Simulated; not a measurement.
## STM study: Monolayer Ga2SeS

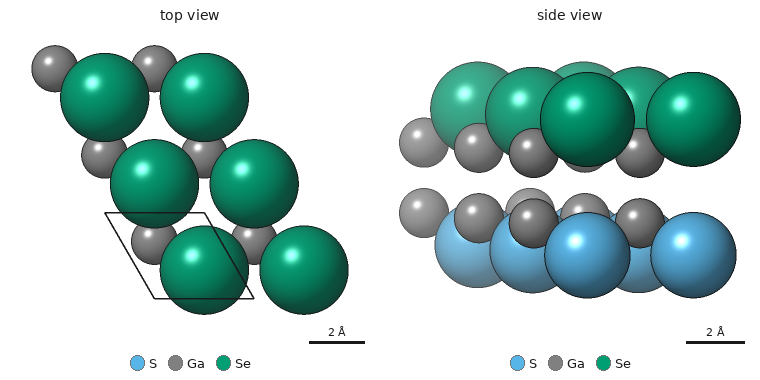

The relaxed structure from above and from the side.

Computed with DFT PBE+D3(BJ), scalar-relativistic, plane waves, PAW. Cutoff 420 eV, 27 × 27 k-points, Gaussian smearing 0.05 eV, dipole correction. No spin polarisation.

Tersoff–Hamann simulation (s-wave tip); biases are sample biases. Zero bias is put in the middle of the gap by convention. Bias windows are sharp sums over the levels of the k mesh.

```
CELL_PARAMETERS angstrom
3.68119 0.00000 0.00000
-1.84060 3.18801 0.00000
0.00000 0.00000 24.72049
ATOMIC_POSITIONS crystal
S 0.66667 0.33333 0.40452
Ga 0.33333 0.66667 0.44701
Ga 0.33333 0.66667 0.54602
Se 0.66667 0.33333 0.59548
```

## 1. One image

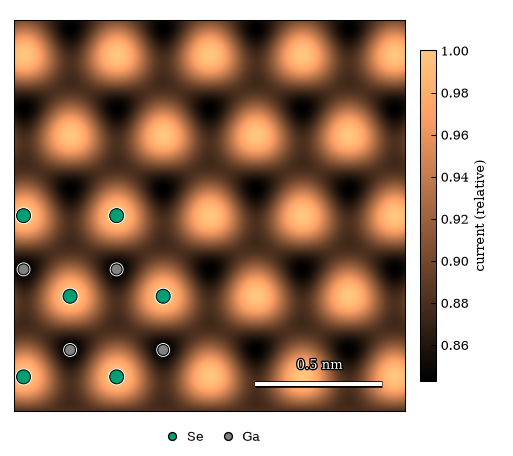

Constant-height image 3.5 Å above the topmost atom of this surface, sample bias +2.95 V. The atoms seen from above are drawn over one corner (deeper ones smaller).

> Assign the bright and dark features to the surface structure.

The brightest spots lie over the top Se atoms; the darkest points are over the Ga atoms 1.2 Å below the top plane. The brightest point carries 1.2 times the current of the darkest. So weak a contrast (1.19 times) depends on the k-mesh and on the tip.

## 2. Approach curves

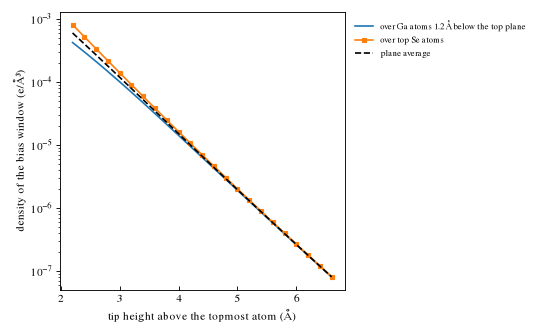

Approach curves over this surface at a sample bias of +1.75 V.

> How fast does the current decay, and what apparent barrier height does that imply?

Near 4 Å the plane average falls as exp(−2.06 z/Å), a factor of 7.8 per ångström, which gives an apparent barrier of 4.0 eV (0.952 eV Å² times the slope squared). The vacuum level lies 4.79 eV above zero bias. The upper edge of the window lies 3.04 eV under it. The apparent barrier is above 3.04 eV. At 4 Å the 0.35 eV of states nearest the upper edge carry 74 % of the density. The value exceeds even the 3.67 eV between the vacuum level and the deepest states of the window, so their depth alone doesn't explain it. States away from the zone centre decay faster, since their momentum along the surface adds to the barrier, and that may account for the rest.

## 3. Barrier map

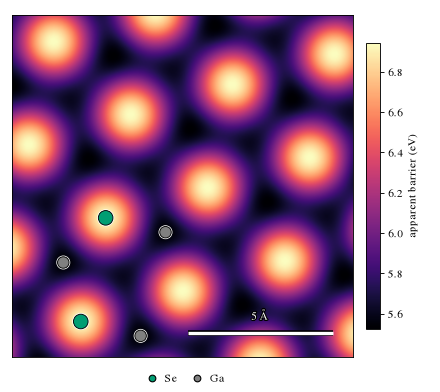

Map of the apparent barrier height, 0.952 eV Å² × (d ln I/dz)², 4.2 Å above this surface at −1.40 V; lighter colours are higher.

> Where is the apparent barrier highest and lowest, and over what range?

It is highest, 6.9 eV, over the top Se atoms, and lowest, 5.5 eV, over the Ga atoms 1.2 Å below the top plane. The vacuum level lies 4.79 eV above zero bias, 5.92 eV above the highest filled states. The high values lie on or round the bright spots: there the density falls fastest, as the corrugation dies out with height.

Time and hardware: 3 timed runs behind this (inputs of 4 atoms) needed 33 s to 3.7 min of wall time each, on one thread of Arm Neoverse N1. For example: PBE+D3(BJ) relaxation, 33 s. Launch command: `dft run input.yaml --threads 1 --pin off --max-ram 2211MiB --backend cpu --events-out ev --progress --plain --runs-dir out`. The hosts were shared, and the program was a development build.
